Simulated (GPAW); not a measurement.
# Optical spectrum of BaF2 (Frankdicksonite), level by level, part 2 of 2

Aim: to see which settings the spectrum of BaF2 (Frankdicksonite) depends on, and what each costs.

GPAW 26.7.0; DFT, PBE, plane-wave PAW (GPAW data sets), scalar-relativistic, RPA, optical limit.

So far. Step 6 (ALDA kernel): ε∞ goes from 2.25 to 2.31 and the main peak goes from 9.80 to 9.62 eV, at about the same cost with the bands' step included (this step alone took 16 s, against 13 s). Step 7 (ALDA kernel with scissors of 0.5 eV): ε∞ goes from 2.25 to 2.26 and the main peak goes from 9.80 to 10.1 eV, at about the same cost with the bands' step included (this step alone took 16 s, against 13 s). Kernel and scissors change together here, so their effects are mixed.

### 8. ALDA kernel with scissors of 1 eV

Level of this step: DFT, PBE, plane-wave PAW (GPAW data sets), scalar-relativistic, linear-response TDDFT with the ALDA kernel, optical limit (GPAW).

Input file df.py:

```python
from gpaw.response.df import DielectricFunction

df = DielectricFunction('full.gpw', frequencies={'type': 'nonlinear', 'domega0': 0.03, 'omega2': 8},
                        ecut=70,
                        eta=0.12,
                        nbands=46,
                        eshift=1,
                        txt='df.txt')
for direction in ['x']:
    df.get_dielectric_function(xc='ALDA', direction=direction, filename=f'df_{direction}.csv')
```

Run with:

```
OMP_NUM_THREADS=1 python df.py
```

Numbers of over 12 decimals in the logs are rounded to 6 here.

The log of the run:

```text
Using integrator: PointIntegrator
NonLinearFrequencyDescriptor(from 0.000 to 62.602 eV, 493 points)
Nonperiodic BCs:  [False False False]
Using integrator: PointIntegrator
NonLinearFrequencyDescriptor(from 0.000 to 62.602 eV, 493 points)
Nonperiodic BCs:  [False False False]

Calculating chi0 body with:
    Ground state adapter containing:
    Number of spins: 1
    Number of kpoints: 729
    Number of irreducible kpoints: 35
    Number of completely occupied states: 12
    Number of partially occupied states: 12

    Linear response parametrization:
    q_c: [0.0, 0.0, 0.0]
[...]
Calculating chi0 optical extensions with:
    Ground state adapter containing:
    Number of spins: 1
    Number of kpoints: 729
    Number of irreducible kpoints: 35
    Number of completely occupied states: 12
    Number of partially occupied states: 12

    Linear response parametrization:
    Number of frequency points: 493
    Planewave cutoff: 70.0
    Number of bands: 46
    Number of planewaves: 65
    Broadening (eta): 0.12
Integrating chi0 head and wings.

Symmetries of q_c:
    Direct symmetries (Uq -> q): 48
    Indirect symmetries (TUq -> q): 0
In total 48 allowed symmetries.

35 groups of equivalent kpoints. 95.198903% reduction.

Integral kind: spectral function wings
```

Elapsed: 16 s, on 1 thread of Arm Neoverse V1, shared host; peak memory 0.96 GiB.

This step gave:

```
electronic dielectric constant ε∞, mean over x, y and z (by symmetry where fewer were run) : 2.218
main peak of Im epsilon, first axis                                                        : 10.61 eV
```

The Im ε has structure finer than the step of the table below, so its rows give means over 1 eV, whole bins alone (the curve runs from 0 to 14.0 eV). Peaks (eV: height): base run 9.8: 3.82, 11.9: 2.48; ALDA kernel with scissors of 1 eV 10.6: 4.10, 12.8: 2.49.

The runs together. Table of Im ε by photon energy; means over each step:

| photon energy (eV) | base run | ALDA kernel with scissors of 1 eV |
| --- | --- | --- |
| 1 | 0.00204 | 0.00165 |
| 2 | 0.00434 | 0.00347 |
| 3 | 0.00726 | 0.00567 |
| 4 | 0.0115 | 0.00860 |
| 5 | 0.0186 | 0.0130 |
| 6 | 0.0359 | 0.0208 |
| 7 | 0.217 | 0.0401 |
| 8 | 0.780 | 0.252 |
| 9 | 1.71 | 0.915 |
| 10 | 3.39 | 1.97 |
| 11 | 2.12 | 3.41 |
| 12 | 1.92 | 1.99 |
| 13 | 0.674 | 1.93 |

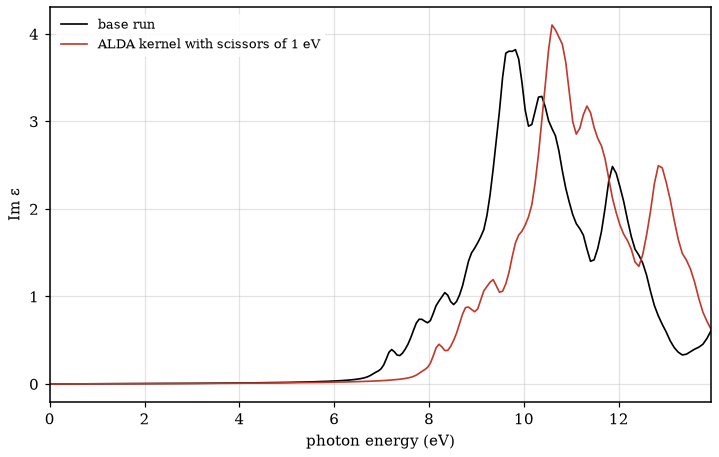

Im ε, plotted against photon energy.

ε∞ goes from 2.25 to 2.22 and the main peak goes from 9.80 to 10.6 eV, at about the same cost with the bands' step included (this step alone took 16 s, against 13 s). Kernel and scissors change together here, so their effects are mixed.

### 9. The ladder

Times include the step that made the bands; memory is that of the last step alone.

Times are for 1 thread of Arm Neoverse V1, shared host. The series side by side:

| no. | run | electronic dielectric constant ε∞, mean over x, y and z (by symmetry where fewer were run) | main peak of Im epsilon, first axis (eV) | time | memory (GiB) |
| --- | --- | --- | --- | --- | --- |
| 1 | dielectric function, RPA | 2.251 | 9.796 | 1.7 min | 0.32 |
| 2 | scissors of 2 eV | 2.094 | 11.75 | 1.7 min | 0.32 |
| 3 | scissors of 3 eV | 2.031 | 12.80 | 1.7 min | 0.32 |
| 4 | ALDA kernel | 2.308 | 9.625 | 1.8 min | 0.96 |
| 5 | ALDA kernel with scissors of 0.5 eV | 2.261 | 10.12 | 1.8 min | 0.96 |
| 6 | ALDA kernel with scissors of 1 eV | 2.218 | 10.61 | 1.8 min | 0.96 |

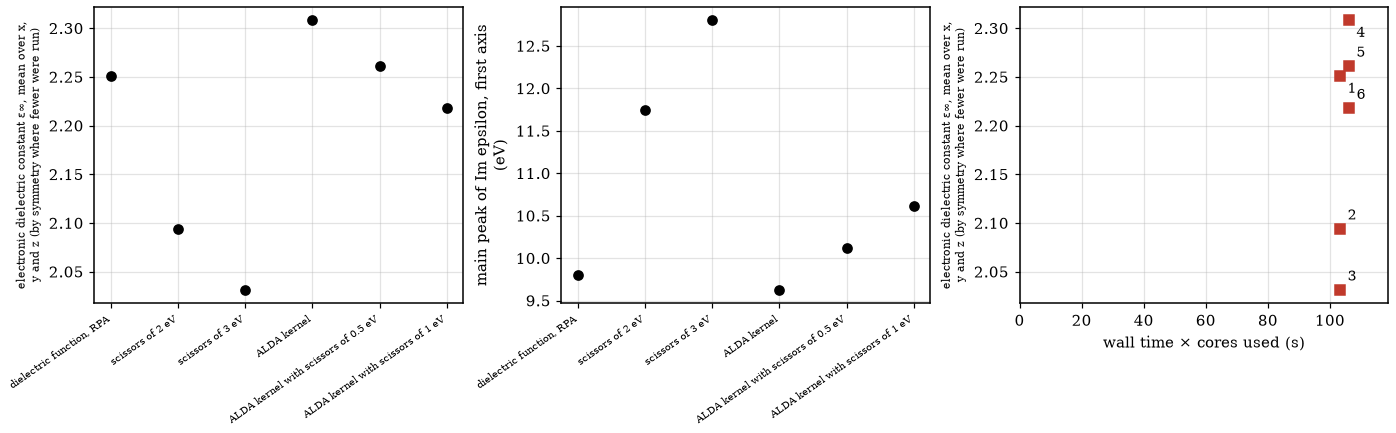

The series as plots; the last panel sets the first result against cost, with the runs numbered as in the table.

### 10. Summary of results

| Quantity | Value |
| --- | --- |
| electronic dielectric constant ε∞, mean over x, y and z (by symmetry where fewer were run) (RPA) | 2.25 |
| main peak of Im epsilon, first axis | 9.80 eV |

In words: ε∞ moves most in “scissors of 3 eV” (-10 %), “scissors of 2 eV” (-7 %) and “ALDA kernel” (+3 %). It changes by under 1 % in “ALDA kernel with scissors of 0.5 eV”. On the mesh the gap is 6.78 eV and the least direct gap 6.87 eV, so on this mesh the band edges lie at different points. Across the runs of step 9 the electronic dielectric constant ε∞, mean over x, y and z (by symmetry where fewer were run) runs from 2.03 (scissors of 3 eV) to 2.31 (ALDA kernel). In the base spectrum excitons and phonon-assisted transitions are missing; PBE gaps are as a rule too small, which pulls the onset down and ε∞ up. Spin-orbit coupling is left out although heavy atoms are present. The sum runs over mesh points, so small or evenly spaced maxima can still be ripples of the mesh. In this version of GPAW the matrix elements of the optical limit are incomplete, which can lower ε − 1 by up to a tenth where first-row anions or d states rule, and shift it by more in d metals.

[Machine, clock and banner lines and Python warnings are left out of the logs.]

[Logs are printed without paths, hosts, clocks, repeated set-up lines and the standing remarks that a program may print on its own settings, such as how far it seeks lower states.]

[Hosts, paths, dates, database ids (printed as entryN), source tags and the programs' standing remarks are cut or masked in the printed files.]
